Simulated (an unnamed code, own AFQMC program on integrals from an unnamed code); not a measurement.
# CuB (singlet): quantum Monte Carlo beside coupled cluster at distance Cu1–B2 = 3.569 Å, def2-SVP, part 2 of 2

unnamed code, Gaussian basis, and an in-house AFQMC program on its integrals; all values are calculated; def2-SVP, frozen cores.

**12. CCSD(T) on UHF**

Input file in.yaml:

```yaml
crystal:
  periodic: [false, false, false]
  atoms:
    - {symbol: Cu, position_ang: [0.000000, 0.000000, 0.000000]}
    - {symbol: B, position_ang: [0.000000, 0.000000, 3.569000]}
basis:
  gaussian: {orbitals: def2-SVP}
magnetization: {spin_polarized: true, initial_magnetization: 0}
correlation: {method: ccsd_t, electrons: outside_noble_gas, hamiltonian_folder: ham}
```

On the command line:

```bash
$ dft run in.yaml --threads 1 --pin off --events-out ev --progress --plain --max-ram 1382MiB
```

The log of the run, shortened:

```text
Functional definition: HF
  name "HF"
  cite "Fock, Z. Phys. 61, 126 (1930) doi:10.1007/BF01340294"
  parent pbe
[...]
492 factors; integrals over basis functions are off by at most 2.7e-4 eV
[...]
mean field -45257.73654948 eV, -1663.1911413978 hartree, gradient 9.9e-6 eV, S^2 0.939396; 40 other end points of the search recorded, 0 dependent functions left out
determinant -45257.73654948 eV, -1663.1911413978 hartree, with singles and doubles -45266.21763149 eV, -1663.5028154131 hartree
determinant -45257.68406039 eV, -1663.1892124595 hartree, with singles and doubles -45266.12841717 eV, -1663.4995368473 hartree
determinant -45257.41288154 eV, -1663.1792468203 hartree, with singles and doubles -45264.75880286 eV, -1663.4492044496 hartree
determinant -45257.41277543 eV, -1663.1792429207 hartree, with singles and doubles -45264.75867888 eV, -1663.4491998934 hartree
[...]
determinant -45257.73654948 eV, -1663.1911413978 hartree, with singles and doubles -45266.24175767 eV, -1663.5037020338 hartree
determinant -45257.68406039 eV, -1663.1892124595 hartree, with singles and doubles -45266.13422767 eV, -1663.4997503790 hartree
determinant -45256.32810974 eV, -1663.1393821921 hartree, with singles and doubles -45266.14647909 eV, -1663.5002006105 hartree
10 core orbitals not correlated: weight in the atoms' cores, before any rotation towards them, 1.000 or more for the frozen orbitals, at most 0.000 for the correlated occupied ones
reference -45257.73654948 eV, -1663.1911413978 hartree; 7, 7 occupied and 28, 28 virtual orbitals, 492 factors
second order -8.73653621 eV of doubles, -0.00000000 eV of singles
cycle   1  -8.50520210 eV  change    6.1e-6 eV  update   6.7e-6
perturbative correction -0.36237023 eV, -0.0133168603 hartree
WARN: the results are in doubt because among natural orbitals the method converges to other amplitudes
Total energy: -45266.60412182 eV, -1663.5170186705 hartree
In doubt: among natural orbitals the method converges to other amplitudes
```

It took 23 s on 1 thread of Intel Xeon Platinum 8488C (Sapphire Rapids), shared host.

From the report: ⟨S²⟩ of the determinant 0.939 (pure singlet: 0.00); correlation -8.8676 eV; T1 0.025; largest double amplitude 0.13. The determinant of CCSD(T) (⟨S²⟩ 0.94) is far from a pure spin state, so its energy mixes those of several spin states; high orders of coupled cluster remove much of that, low ones don't. Mind the lines of doubt at the end of the log.

This run also writes the integrals to the folder ham.

**13. Phaseless AFQMC, CISD trial on UHF**

It reads the integrals that the CCSD(T) run on this determinant wrote.

On the command line:

```bash
$ afqmc ham --method phaseless --trial cisd --walkers 60 --populations 1 --least-time 40 --time-step 0.005 --steps-per-block 50 --equilibration-blocks 40 --max-blocks 300 --target-error 0.0009 --factor-cut 1e-05 --start spin_pure --seed 7270 --release-times 0.24,0.6,1.2,1.8,2.6 --release-step 0.04 --release-every 4 --taylor-order 6
```

The log of the run:

```text
orbitals 35  electrons 7 7  factors 267 of 492
reference energy -1663.19114140 Eh
CCSD correlation -0.31256105 Eh in 30 cycles, weight of the determinant in the CISD state 0.8553
energy of the start -1663.453367 Eh
 block  time / (1/Eh)  mean weight  energy / Eh
     1     0.250  0.9980  -1663.490481
     2     0.500  1.0015  -1663.515611
     3     0.750  0.9994  -1663.507099
     4     1.000  0.9981  -1663.507881
     5     1.250  0.9986  -1663.509089
     6     1.500  0.9987  -1663.507620
     7     1.750  1.0007  -1663.512842
     8     2.000  1.0001  -1663.516103
     9     2.250  1.0010  -1663.511464
    10     2.500  1.0006  -1663.500242
    17     4.250  0.9980  -1663.508486
    25     6.250  0.9983  -1663.524271
    33     8.250  1.0007  -1663.522149
    41    10.250  0.9984  -1663.521023
    49    12.250  1.0024  -1663.512938
    57    14.250  0.9970  -1663.516377
    65    16.250  0.9988  -1663.532722
    73    18.250  0.9989  -1663.510797
    81    20.250  0.9964  -1663.513080
    89    22.250  1.0002  -1663.515508
    97    24.250  1.0058  -1663.487707
   105    26.250  0.9961  -1663.524879
   113    28.250  1.0060  -1663.520206
   121    30.250  0.9986  -1663.509856
   129    32.250  1.0005  -1663.508264
   137    34.250  1.0029  -1663.517035
   145    36.250  0.9922  -1663.498728
   153    38.250  1.0016  -1663.502613
   161    40.250  1.0051  -1663.517869
   169    42.250  1.0012  -1663.495402
   177    44.250  1.0004  -1663.501533
   185    46.250  0.9982  -1663.509736
   193    48.250  1.0022  -1663.492051
   201    50.250  1.0002  -1663.548150
   209    52.250  0.9956  -1663.503348
   217    54.250  1.0039  -1663.529463
   225    56.250  1.0013  -1663.505814
   233    58.250  1.0000  -1663.513495
   241    60.250  1.0008  -1663.516502
   249    62.250  0.9982  -1663.502127
   257    64.250  1.0035  -1663.522553
   265    66.250  1.0005  -1663.531951
   273    68.250  1.0038  -1663.533160
   281    70.250  1.0008  -1663.519873
   289    72.250  0.9839  -1663.537429
   297    74.250  0.9954  -1663.507773
   305    76.250  1.0042  -1663.520017
   313    78.250  1.0030  -1663.521546
   321    80.250  1.0001  -1663.493630
   329    82.250  1.0031  -1663.484776
   337    84.250  1.0018  -1663.519028
blocks merged  error / Eh  count
     1  0.000944  300
     2  0.001094  150
     4  0.001199  75
     8  0.001313  37
    16  0.001576  18
    32  0.001795  9
released: time / (1/Eh)  energy / Eh  error  mean overlap
  0.24  -1663.516431  0.001797  1.0036
  0.60  -1663.519216  0.002927  1.0093
  1.20  -1663.526279  0.005162  0.9650
  1.80  -1663.513896  0.007830  1.0110
  2.60  -1663.534252  0.021850  0.9806
energy -1663.514613 +/- 0.001576 Eh
```

Energy -45266.5387 ± 0.0429 eV. Caveats: constraint bias not in the error; error above the target; other amplitudes.

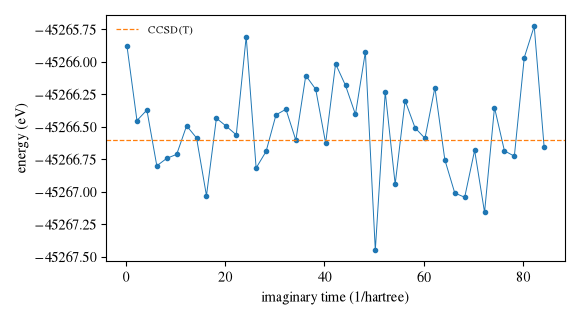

Block energies along the walk.

**14. Phaseless AFQMC, single-determinant trial on UHF**

It reads the integrals that the CCSD(T) run on this determinant wrote.

On the command line:

```bash
$ afqmc ham --method phaseless --trial hf --walkers 120 --populations 1 --least-time 40 --time-step 0.005 --steps-per-block 20 --equilibration-blocks 160 --max-blocks 600 --target-error 0.0027 --factor-cut 1e-05 --start spin_pure --seed 2651 --taylor-order 6
```

The log of the run:

```text
orbitals 35  electrons 7 7  factors 267 of 492
reference energy -1663.19114140 Eh
CCSD correlation -0.31256105 Eh in 30 cycles, weight of the determinant in the CISD state 0.8553
energy of the start -1663.195094 Eh
 block  time / (1/Eh)  mean weight  energy / Eh
     1     0.100  1.0037  -1663.320050
     2     0.200  1.0046  -1663.388559
     3     0.300  1.0008  -1663.428789
     4     0.400  0.9979  -1663.439631
     5     0.500  1.0042  -1663.446107
     6     0.600  1.0035  -1663.472818
     7     0.700  1.0019  -1663.478360
     8     0.800  1.0018  -1663.518093
     9     0.900  1.0012  -1663.522338
    10     1.000  1.0012  -1663.525099
    18     1.800  0.9973  -1663.511484
    35     3.500  1.0008  -1663.491533
    52     5.200  1.0026  -1663.488399
    69     6.900  0.9978  -1663.515102
    86     8.600  1.0023  -1663.549996
   103    10.300  0.9988  -1663.494224
   120    12.000  1.0034  -1663.487918
   137    13.700  1.0028  -1663.515552
   154    15.400  1.0035  -1663.498954
   171    17.100  0.9986  -1663.514361
   188    18.800  0.9995  -1663.513499
   205    20.500  1.0006  -1663.535136
   222    22.200  1.0006  -1663.536387
   239    23.900  1.0023  -1663.551702
   256    25.600  0.9898  -1663.532943
   273    27.300  1.0003  -1663.527301
   290    29.000  0.9954  -1663.474754
   307    30.700  0.9989  -1663.542932
   324    32.400  0.9958  -1663.552520
   341    34.100  0.9945  -1663.517882
   358    35.800  0.9943  -1663.526597
   375    37.500  0.9983  -1663.527837
   392    39.200  0.9990  -1663.529580
   409    40.900  1.0004  -1663.517836
   426    42.600  0.9995  -1663.564490
   443    44.300  0.9972  -1663.496847
   460    46.000  1.0005  -1663.547778
   477    47.700  1.0007  -1663.579759
   494    49.400  0.9997  -1663.520103
   511    51.100  0.9934  -1663.481934
   528    52.800  1.0034  -1663.567801
   545    54.500  1.0033  -1663.492727
   562    56.200  1.0044  -1663.481598
   579    57.900  0.9973  -1663.475693
   596    59.600  1.0004  -1663.507213
   613    61.300  0.9993  -1663.540478
   630    63.000  0.9983  -1663.508088
   647    64.700  1.0004  -1663.493080
   664    66.400  0.9984  -1663.536747
   681    68.100  0.9953  -1663.498110
   698    69.800  1.0006  -1663.529398
blocks merged  error / Eh  count
     1  0.001356  550
     2  0.001719  275
     4  0.002073  137
     8  0.002419  68
    16  0.002631  34
    32  0.002274  17
    64  0.002582  8
energy -1663.520395 +/- 0.002631 Eh
```

Energy -45266.6960 ± 0.0716 eV. Caveats: constraint bias not in the error; other amplitudes.

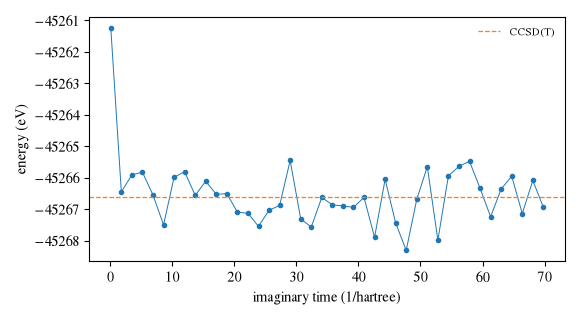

Block energies along the walk.

**15. All levels side by side**

On the RHF determinant, counted from CCSD(T) (a yardstick, not exact):

```tsv
level	energy (eV)	from CCSD(T) (kJ/mol)	statistical error (kJ/mol)
HF	-45256.3281	+1000.0	
MP2	-45265.9217	+74.4	
CCSD	-45266.1542	+52.0	
CCSD(T)	-45266.6926	0.0	
Phaseless AFQMC, CISD trial, step 0.005, 60 walkers	-45266.2907	+38.8	3.7
Phaseless AFQMC, single-determinant trial, step 0.005, 120 walkers	-45266.1383	+53.5	7.7
```

On the UHF determinant, counted from CCSD(T) (a yardstick, not exact):

```tsv
level	energy (eV)	from CCSD(T) (kJ/mol)	statistical error (kJ/mol)
HF	-45257.7365	+855.6	
MP2	-45266.4731	+12.6	
CCSD	-45266.2418	+35.0	
CCSD(T)	-45266.6041	0.0	
Phaseless AFQMC, CISD trial, step 0.005, 60 walkers	-45266.5387	+6.3	4.1
Phaseless AFQMC, single-determinant trial, step 0.005, 120 walkers	-45266.6960	-8.9	6.9
```

The functionals' totals stand on their own zeros and serve differences with other points: PBE -45295.434 eV; r2SCAN -45302.244 eV; PBE0 -45295.761 eV; B3LYP -45304.994 eV; wB97M-V -45300.611 eV; B2PLYP -45293.616 eV.

**16. Summary of results**

The summary covers parts 1 to 2.

```
                                                     quantity               value
              Phaseless AFQMC, CISD trial on RHF from CCSD(T)  +38.8 ± 3.7 kJ/mol
Phaseless AFQMC, single-determinant trial on RHF from CCSD(T)  +53.5 ± 7.7 kJ/mol
              Phaseless AFQMC, CISD trial on UHF from CCSD(T)   +6.3 ± 4.1 kJ/mol
Phaseless AFQMC, single-determinant trial on UHF from CCSD(T)   -8.9 ± 6.9 kJ/mol
```

On RHF the phaseless walk with the CISD trial lies +38.8 kJ/mol from CCSD(T), 10 times its error bar. On UHF the phaseless walk with the CISD trial lies +6.3 kJ/mol from CCSD(T), within three error bars. Error bars are statistical and leave out the constraint, the time step and what remains of the start.
